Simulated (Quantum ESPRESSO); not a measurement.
# Monolayer P, strain +4 %: surface electronic structure, part 3 of 5

Wanted: the bands by layer, the work function or ionisation potential, and valence spectra of monolayer P, strain +4 %.

Quantum ESPRESSO 7.5; DFT, PBEsol, plane waves, ultrasoft GBRV pseudopotentials, scalar-relativistic.

So far, gap on the k-mesh (eV): step 2 (relaxation) 0.925; step 3 (self-consistent run) 0.924.

## (5) Projected DOS and spectra

projwfc.x splits the states by atom and shell, which the spectra need, since each shell has its own cross section.

Input file projwfc.in:

```
&projwfc
  prefix = 'pes'
  outdir = './tmp'
  filpdos = 'pes'
  ngauss = 0
  degauss = 0.00882
  DeltaE = 0.05
  Emin = -31.21
  Emax = 10.79
/
```

Launch:

```console
$ OMP_NUM_THREADS=1 mpirun -n 4 projwfc.x -in projwfc.in > projwfc.out
```

The log of the run:

```text
[banner, memory and clock lines left out]
Program PROJWFC v.7.5 starts

          URL

     ./tmp/pes.save/

     IMPORTANT: XC functional enforced from input :
     Exchange-correlation= PBESOL
                           (   1   4  10   8   0   0   0)
     Any further DFT definition will be discarded
     Please, verify this is what you really want

     negative rho (up, down):  2.905E-04 0.000E+00

     Gaussian broadening (read from input): ngauss,degauss=   0    0.008820

     Calling projwave ....
     one sub-group per band group will be used

     linear algebra parallelized on   4 procs

  Problem Sizes
  natomwfc =           16
  nx       =            8
  nbnd     =           18
  nkstot   =           20
  npwx     =         1988
  nkb      =           72

     Atomic states used for projection
     (read from pseudopotential files):

     state #   1: atom   1 (P  ), wfc  1 (l=0 m= 1)
     state #   2: atom   1 (P  ), wfc  2 (l=1 m= 1)
     state #   3: atom   1 (P  ), wfc  2 (l=1 m= 2)
     state #   4: atom   1 (P  ), wfc  2 (l=1 m= 3)
     state #   5: atom   2 (P  ), wfc  1 (l=0 m= 1)
     state #   6: atom   2 (P  ), wfc  2 (l=1 m= 1)
     state #   7: atom   2 (P  ), wfc  2 (l=1 m= 2)
     state #   8: atom   2 (P  ), wfc  2 (l=1 m= 3)
     state #   9: atom   3 (P  ), wfc  1 (l=0 m= 1)
     state #  10: atom   3 (P  ), wfc  2 (l=1 m= 1)
     state #  11: atom   3 (P  ), wfc  2 (l=1 m= 2)
     state #  12: atom   3 (P  ), wfc  2 (l=1 m= 3)
     state #  13: atom   4 (P  ), wfc  1 (l=0 m= 1)
     state #  14: atom   4 (P  ), wfc  2 (l=1 m= 1)
     state #  15: atom   4 (P  ), wfc  2 (l=1 m= 2)
     state #  16: atom   4 (P  ), wfc  2 (l=1 m= 3)

 k =   0.0000000000  0.0000000000  0.0000000000
==== e(   1) =   -16.45389 eV ====
     psi = 0.222*[#   1]+0.222*[#   5]+0.222*[#   9]+0.222*[#  13]+0.023*[#   2]
          +0.023*[#   6]+0.023*[#  10]+0.023*[#  14]+0.005*[#   3]+0.005*[#   7]
          +0.005*[#  11]+0.005*[#  15]
    |psi|^2 = 0.998
==== e(   2) =   -13.79746 eV ====
     psi = 0.196*[#   1]+0.196*[#   5]+0.196*[#   9]+0.196*[#  13]+0.036*[#   3]
          +0.036*[#   7]+0.036*[#  11]+0.036*[#  15]+0.017*[#   2]+0.017*[#   6]
          +0.017*[#  10]+0.017*[#  14]
    |psi|^2 = 0.994
==== e(   3) =   -10.86171 eV ====
     psi = 0.169*[#   1]+0.169*[#   5]+0.169*[#   9]+0.169*[#  13]+0.047*[#   3]
          +0.047*[#   7]+0.047*[#  11]+0.047*[#  15]+0.032*[#   2]+0.032*[#   6]
          +0.032*[#  10]+0.032*[#  14]
    |psi|^2 = 0.993
==== e(   4) =    -7.14795 eV ====
     psi = 0.181*[#   2]+0.181*[#   6]+0.181*[#  10]+0.181*[#  14]+0.053*[#   3]
          +0.053*[#   7]+0.053*[#  11]+0.053*[#  15]+0.011*[#   1]+0.011*[#   5]
          +0.011*[#   9]+0.011*[#  13]
    |psi|^2 = 0.975
==== e(   5) =    -6.17990 eV ====
     psi = 0.180*[#   1]+0.180*[#   5]+0.180*[#   9]+0.180*[#  13]+0.043*[#   3]
          +0.043*[#   7]+0.043*[#  11]+0.043*[#  15]+0.026*[#   2]+0.026*[#   6]
          +0.026*[#  10]+0.026*[#  14]
    |psi|^2 = 0.996
==== e(   6) =    -6.00567 eV ====
     psi = 0.156*[#   3]+0.156*[#   7]+0.156*[#  11]+0.156*[#  15]+0.082*[#   2]
          +0.082*[#   6]+0.082*[#  10]+0.082*[#  14]+0.007*[#   1]+0.007*[#   5]
          +0.007*[#   9]+0.007*[#  13]
    |psi|^2 = 0.978
==== e(   7) =    -5.52173 eV ====
     psi = 0.245*[#   4]+0.245*[#   8]+0.245*[#  12]+0.245*[#  16]
    |psi|^2 = 0.982
==== e(   8) =    -3.79182 eV ====
     psi = 0.241*[#   4]+0.241*[#   8]+0.241*[#  12]+0.241*[#  16]
    |psi|^2 = 0.965
==== e(   9) =    -3.06141 eV ====
     psi = 0.185*[#   3]+0.185*[#   7]+0.185*[#  11]+0.185*[#  15]+0.042*[#   2]
          +0.042*[#   6]+0.042*[#  10]+0.042*[#  14]+0.017*[#   1]+0.017*[#   5]
          +0.017*[#   9]+0.017*[#  13]
    |psi|^2 = 0.977
==== e(  10) =    -1.61802 eV ====
     psi = 0.199*[#   2]+0.199*[#   6]+0.199*[#  10]+0.199*[#  14]+0.028*[#   3]
          +0.028*[#   7]+0.028*[#  11]+0.028*[#  15]+0.011*[#   1]+0.011*[#   5]
          +0.011*[#   9]+0.011*[#  13]
    |psi|^2 = 0.953
==== e(  11) =    -0.69361 eV ====
     psi = 0.112*[#   3]+0.112*[#   7]+0.112*[#  11]+0.112*[#  15]+0.054*[#   1]
          +0.054*[#   5]+0.054*[#   9]+0.054*[#  13]+0.016*[#   2]+0.016*[#   6]
          +0.016*[#  10]+0.016*[#  14]
    |psi|^2 = 0.727
==== e(  12) =    -0.49441 eV ====
     psi = 0.140*[#   2]+0.140*[#   6]+0.140*[#  10]+0.140*[#  14]+0.052*[#   3]
          +0.052*[#   7]+0.052*[#  11]+0.052*[#  15]+0.039*[#   1]+0.039*[#   5]
          +0.039*[#   9]+0.039*[#  13]
    |psi|^2 = 0.927
==== e(  13) =     0.27291 eV ====
     psi = 0.176*[#   3]+0.176*[#   7]+0.176*[#  11]+0.176*[#  15]+0.043*[#   1]
          +0.043*[#   5]+0.043*[#   9]+0.043*[#  13]
    |psi|^2 = 0.879
==== e(  14) =     1.19987 eV ====
     psi = 0.241*[#   4]+0.241*[#   8]+0.241*[#  12]+0.241*[#  16]
    |psi|^2 = 0.962
==== e(  15) =     2.91987 eV ====
     psi = 0.002*[#   3]+0.002*[#   7]+0.002*[#  11]+0.002*[#  15]
    |psi|^2 = 0.008
==== e(  16) =     2.95041 eV ====
     psi = 0.002*[#   3]+0.002*[#   7]+0.002*[#  11]+0.002*[#  15]
    |psi|^2 = 0.012
[...]
psi = 0.002*[#   3]+0.002*[#   7]+0.002*[#  11]+0.002*[#  15]
[...]
psi = 0.243*[#   4]+0.243*[#   8]+0.243*[#  12]+0.243*[#  16]
[...]
k =   0.0000000000  0.1650622615  0.0000000000
[...]
psi = 0.212*[#   1]+0.212*[#   5]+0.212*[#   9]+0.212*[#  13]+0.022*[#   2]
          +0.022*[#   6]+0.022*[#  10]+0.022*[#  14]+0.011*[#   4]+0.011*[#   8]
          +0.011*[#  12]+0.011*[#  16]+0.004*[#   3]+0.004*[#   7]+0.004*[#  11]
          +0.004*[#  15]
[...]
psi = 0.190*[#   1]+0.190*[#   5]+0.190*[#   9]+0.190*[#  13]+0.034*[#   3]
          +0.034*[#   7]+0.034*[#  11]+0.034*[#  15]+0.016*[#   2]+0.016*[#   6]
          +0.016*[#  10]+0.016*[#  14]+0.008*[#   4]+0.008*[#   8]+0.008*[#  12]
          +0.008*[#  16]
[...]
psi = 0.175*[#   1]+0.175*[#   5]+0.175*[#   9]+0.175*[#  13]+0.037*[#   3]
          +0.037*[#   7]+0.037*[#  11]+0.037*[#  15]+0.031*[#   2]+0.031*[#   6]
          +0.031*[#  10]+0.031*[#  14]+0.006*[#   4]+0.006*[#   8]+0.006*[#  12]
          +0.006*[#  16]
[...]
psi = 0.179*[#   2]+0.179*[#   6]+0.179*[#  10]+0.179*[#  14]+0.054*[#   3]
[...]
+0.003*[#  16]
[...]
psi = 0.180*[#   1]+0.180*[#   5]+0.180*[#   9]+0.180*[#  13]+0.032*[#   4]
[...]
+0.015*[#  15]
[...]
+0.001*[#  10]+0.001*[#  14]
[...]
+0.007*[#   9]+0.007*[#  13]
[...]
+0.005*[#  14]
[...]
+0.002*[#  16]
[...]
+0.010*[#  11]+0.010*[#  15]
[...]
+0.038*[#   9]+0.038*[#  13]
[...]
+0.007*[#  11]+0.007*[#  15]
[...]
+0.002*[#  14]
[...]
+0.040*[#   9]+0.040*[#  13]
[...]
psi = 0.001*[#   3]+0.001*[#   7]+0.001*[#  11]+0.001*[#  15]
[...]
+0.004*[#   5]+0.004*[#   9]+0.004*[#  13]
[...]
k =   0.0000000000  0.3301245229  0.0000000000
[...]
+0.003*[#  15]
[...]
+0.013*[#  14]
[...]
+0.015*[#  15]
[...]
+0.003*[#  13]
[...]
+0.004*[#  13]
[...]
+0.017*[#  14]
[...]
+0.024*[#  16]
[...]
+0.002*[#  16]
[...]
psi = 0.001*[#   3]+0.001*[#   7]+0.001*[#  11]+0.001*[#  15]
[...]
+0.002*[#   7]+0.002*[#  11]+0.002*[#  15]
[...]
k =   0.0000000000  0.4951867844  0.0000000000
[...]
+0.001*[#  12]+0.001*[#  15]+0.001*[#  16]
[...]
+0.002*[#   7]+0.002*[#  11]+0.002*[#  15]
[...]
k =   0.0000000000 -0.6602490458  0.0000000000
[...]
+0.002*[#   5]+0.002*[#   9]+0.002*[#  13]
[...]
+0.002*[#   5]+0.002*[#   9]+0.002*[#  13]
[...]
k =   0.1666666667  0.0000000000  0.0000000000
[...]
psi = 0.245*[#   4]+0.245*[#   8]+0.245*[#  12]+0.245*[#  16]
[...]
psi = 0.242*[#   4]+0.242*[#   8]+0.242*[#  12]+0.242*[#  16]
[...]
+0.058*[#   5]+0.058*[#   9]+0.058*[#  13]
[...]
psi = 0.238*[#   4]+0.238*[#   8]+0.238*[#  12]+0.238*[#  16]
[...]
psi = 0.002*[#   3]+0.002*[#   7]+0.002*[#  11]+0.002*[#  15]
[...]
psi = 0.219*[#   4]+0.219*[#   8]+0.219*[#  12]+0.219*[#  16]
[...]
k =   0.1666666667  0.1650622615  0.0000000000
[...]
+0.002*[#   6]+0.002*[#  10]+0.002*[#  14]
[...]
k =   0.1666666667  0.3301245229  0.0000000000
[...]
k =   0.1666666667  0.4951867844  0.0000000000
[...]
k =   0.1666666667 -0.6602490458  0.0000000000
[...]
k =   0.3333333333  0.0000000000  0.0000000000
[...]
psi = 0.245*[#   4]+0.245*[#   8]+0.245*[#  12]+0.245*[#  16]
[...]
psi = 0.243*[#   4]+0.243*[#   8]+0.243*[#  12]+0.243*[#  16]
[...]
psi = 0.233*[#   4]+0.233*[#   8]+0.233*[#  12]+0.233*[#  16]
[...]
psi = 0.220*[#   4]+0.220*[#   8]+0.220*[#  12]+0.220*[#  16]
[...]
psi = 0.002*[#   3]+0.002*[#   7]+0.002*[#  11]+0.002*[#  15]
[...]
k =   0.3333333333  0.1650622615  0.0000000000
[...]
psi = 0.002*[#   3]+0.002*[#   7]+0.002*[#  11]+0.002*[#  15]
[...]
k =   0.3333333333  0.3301245229  0.0000000000
[...]
psi = 0.003*[#   2]+0.003*[#   6]+0.003*[#  10]+0.003*[#  14]
[...]
k =   0.3333333333  0.4951867844  0.0000000000
[...]
k =   0.3333333333 -0.6602490458  0.0000000000
[...]
k =  -0.5000000000  0.0000000000  0.0000000000
[...]
psi = 0.244*[#   4]+0.244*[#   8]+0.244*[#  12]+0.244*[#  16]
[...]
psi = 0.244*[#   4]+0.244*[#   8]+0.244*[#  12]+0.244*[#  16]
[...]
psi = 0.228*[#   4]+0.228*[#   8]+0.228*[#  12]+0.228*[#  16]
[...]
psi = 0.228*[#   4]+0.228*[#   8]+0.228*[#  12]+0.228*[#  16]
[...]
k =  -0.5000000000  0.1650622615  0.0000000000
[...]
k =  -0.5000000000  0.3301245229  0.0000000000
[...]
k =  -0.5000000000  0.4951867844  0.0000000000
[...]
+0.012*[#  10]+0.012*[#  14]
[...]
+0.012*[#  10]+0.012*[#  14]
[...]
k =  -0.5000000000 -0.6602490458  0.0000000000
[...]
+0.021*[#  10]+0.021*[#  14]
[...]
+0.021*[#  10]+0.021*[#  14]
[...]
+0.069*[#  10]+0.069*[#  14]
[...]
+0.069*[#  10]+0.069*[#  14]
[...]
+0.022*[#  16]
[...]
+0.022*[#  16]
[...]
==== e(  11) =     0.78386 eV ====
     psi = 0.139*[#   2]+0.139*[#   6]+0.139*[#  10]+0.139*[#  14]+0.032*[#   1]
[...]
+0.005*[#  15]
    |psi|^2 = 0.755
==== e(  12) =     0.78386 eV ====
     psi = 0.139*[#   2]+0.139*[#   6]+0.139*[#  10]+0.139*[#  14]+0.032*[#   1]
[...]
+0.005*[#  15]
    |psi|^2 = 0.755
==== e(  13) =     2.25798 eV ====
     psi = 0.118*[#   3]+0.118*[#   7]+0.118*[#  11]+0.118*[#  15]+0.092*[#   4]
[...]
+0.006*[#   9]+0.006*[#  13]
    |psi|^2 = 0.864
==== e(  14) =     2.25798 eV ====
     psi = 0.118*[#   3]+0.118*[#   7]+0.118*[#  11]+0.118*[#  15]+0.092*[#   4]
[...]
+0.006*[#   9]+0.006*[#  13]
    |psi|^2 = 0.864
==== e(  15) =     3.79352 eV ====
     psi = 0.055*[#   4]+0.055*[#   8]+0.055*[#  12]+0.055*[#  16]+0.037*[#   3]
          +0.037*[#   7]+0.037*[#  11]+0.037*[#  15]+0.005*[#   1]+0.005*[#   5]
          +0.005*[#   9]+0.005*[#  13]+0.001*[#   2]+0.001*[#   6]+0.001*[#  10]
          +0.001*[#  14]
    |psi|^2 = 0.391
==== e(  16) =     3.79352 eV ====
     psi = 0.055*[#   4]+0.055*[#   8]+0.055*[#  12]+0.055*[#  16]+0.037*[#   3]
          +0.037*[#   7]+0.037*[#  11]+0.037*[#  15]+0.005*[#   1]+0.005*[#   5]
          +0.005*[#   9]+0.005*[#  13]+0.001*[#   2]+0.001*[#   6]+0.001*[#  10]
          +0.001*[#  14]
    |psi|^2 = 0.391
==== e(  17) =     4.71221 eV ====
     psi = 0.043*[#   2]+0.043*[#   6]+0.043*[#  10]+0.043*[#  14]+0.005*[#   3]
          +0.005*[#   7]+0.005*[#  11]+0.005*[#  15]+0.001*[#   4]+0.001*[#   8]
          +0.001*[#  12]+0.001*[#  16]+0.001*[#   1]+0.001*[#   5]+0.001*[#   9]
          +0.001*[#  13]
    |psi|^2 = 0.200
==== e(  18) =     4.71221 eV ====
     psi = 0.043*[#   2]+0.043*[#   6]+0.043*[#  10]+0.043*[#  14]+0.005*[#   3]
          +0.005*[#   7]+0.005*[#  11]+0.005*[#  15]+0.001*[#   4]+0.001*[#   8]
          +0.001*[#  12]+0.001*[#  16]+0.001*[#   1]+0.001*[#   5]+0.001*[#   9]
          +0.001*[#  13]
    |psi|^2 = 0.200

Lowdin Charges:

     Atom #   1: total charge =   4.9201, s =  1.6423,
     Atom #   1: total charge =   4.9201, p =  3.2778, pz=  1.2083, px=  1.1089, py=  0.9606,
     Atom #   2: total charge =   4.9201, s =  1.6423,
     Atom #   2: total charge =   4.9201, p =  3.2778, pz=  1.2083, px=  1.1089, py=  0.9606,
     Atom #   3: total charge =   4.9201, s =  1.6423,
     Atom #   3: total charge =   4.9201, p =  3.2778, pz=  1.2083, px=  1.1089, py=  0.9606,
     Atom #   4: total charge =   4.9201, s =  1.6423,
     Atom #   4: total charge =   4.9201, p =  3.2778, pz=  1.2083, px=  1.1089, py=  0.9606,
     Spilling Parameter:   0.0160
```

Run time: 1.8 s. Hardware: 4 MPI ranks of Intel Xeon at 2.70GHz, shared host; 5.4 s of CPU time.

This step gave:

```yaml
zero_of_energy: valence-band maximum
gap_from_the_dos_mesh: 0.924 eV
share_of_occupied_states_in_no_projected_shell: 0.0155 of the occupied states in the window
```

The DOS has structure finer than the step of the table below, so its rows give means over 1 eV, whole bins alone (the curve runs from -15.2 to 4.93 eV). Peaks (eV: height): total -5.0: 4.11, -3.3: 4.28, -1.4: 3.84, 2.1: 4.86, 2.7: 5.42, 3.5: 3.42, 4.5: 4.28; P 3p -5.6: 2.69, -5.0: 3.61, -3.3: 3.67, -1.4: 3.28, 2.1: 3.58, 2.7: 4.32, 4.5: 2.75; P 3s -14.6: 0.854, -14.1: 1.17, -13.6: 1.01, -12.9: 1.19, -12.3: 1.95, -9.8: 1.30, -9.3: 1.60.

DOS against E, zero at the valence-band maximum; means over each step; values in states/eV/cell:

```
E (eV)  total   P 3p    P 3s
   -14  0.908  0.202   0.703
   -13  0.977  0.247   0.725
   -12   1.52  0.375    1.14
   -11  0.365  0.105   0.258
   -10  0.938  0.346   0.583
    -9   1.28  0.479   0.787
    -8  0.787  0.330   0.447
    -7  0.459  0.216   0.237
    -6   1.11  0.919   0.174
    -5   2.44   2.20   0.190
    -4   1.71   1.41   0.264
    -3   2.75   2.43   0.273
    -2   1.69   1.44   0.203
    -1   2.55   2.18   0.304
     0  0.211  0.185  0.0190
     1  0.969  0.664   0.171
     2   3.09   2.26   0.416
     3   3.43   2.65   0.255
     4   1.95   1.43   0.134
```

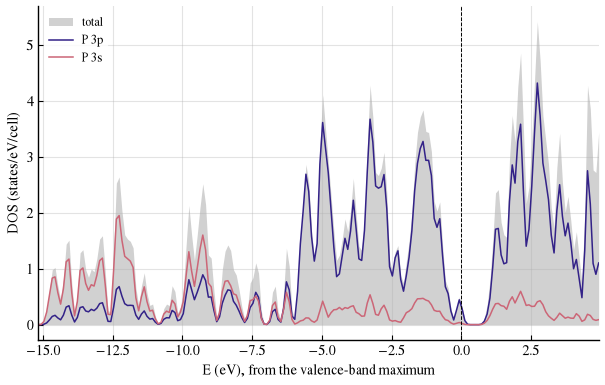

DOS against E.

Sums over each group's atoms; a table of it gives point samples, which can step over narrow peaks. The DOS of the group by E, zero at the valence-band maximum; values in states/eV:

```
E (eV)  layer 1: P 3p  layer 2: P 3p  layer 1: P 3s  layer 2: P 3s
   -14         0.0973         0.0973          0.337          0.337
   -12          0.191          0.191          0.620          0.620
   -10          0.124          0.124          0.229          0.229
    -8          0.131          0.131          0.193          0.193
    -6          0.181          0.181         0.0557         0.0557
    -4          0.875          0.875          0.159          0.159
    -2          0.454          0.454         0.0850         0.0850
     0          0.124          0.124         0.0101         0.0101
     2           1.57           1.57          0.252          0.252
     4          0.652          0.652         0.0716         0.0716
```

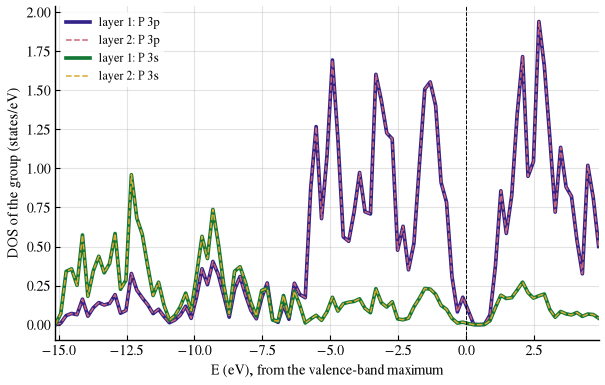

DOS of the group, plotted against E.

This run's widths, added to any smearing of the DOS itself: Gaussian 0.2 eV, Lorentzian 0.2 eV. The intensity by binding energy, zero at the valence-band maximum; values in % of the maximum within 13 eV:

```
binding energy (eV)  21.2 eV  60 eV  150 eV  1486.7 eV  8047.8 eV
                 -1     1.35   1.37    1.37      0.928      0.541
                  0     11.1   10.8    10.8       6.55       3.30
                  1     76.9   76.3    76.3       49.4       27.3
                  2     43.7   44.1    44.1       29.8       17.4
                  3     89.4   86.5    86.5       52.1       25.9
                  4     60.5   61.8    61.8       42.9       25.8
                  5     91.6   88.2    88.2       52.3       25.3
                  6     23.3   24.8    24.8       18.9       12.6
                  7     7.26   10.6    10.6       12.7       11.3
                  8     13.8   23.6    23.4       32.0       30.2
                  9     21.6   38.9    38.6       54.8       52.2
                 10     14.0   27.1    26.9       39.6       38.2
                 11     3.58   11.3    11.2       17.5       17.2
                 12        -   49.7    49.3       81.8       82.0
                 13        -   39.4    39.0       64.2       64.2
                 14        -   29.7    29.4       49.6       49.9
                 15        -   6.95    6.89       12.2       12.4
```

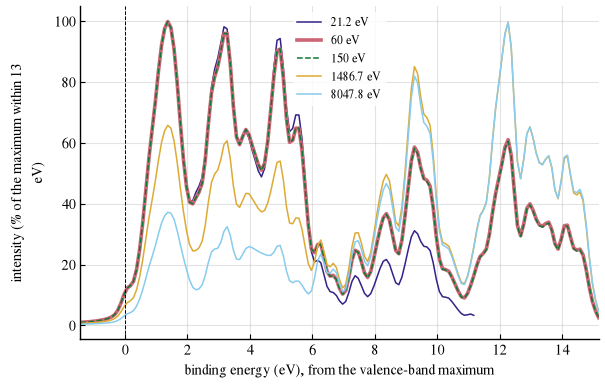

Intensity against binding energy.

(Part 3 of 5 ends here.)

[Logs are printed without paths, hosts, clocks, repeated set-up lines and the standing remarks that a program may print on its own settings, such as how far it seeks lower states.]

[Hosts, paths, dates, database ids (printed as entryN), source tags and the programs' standing remarks are cut or masked in the printed files.]

[Maps of the electrostatic potential energy from the unnamed code leave out the sawtooth potential of an applied field or a dipole correction, so their vacuum need not be flat; work functions include it.]
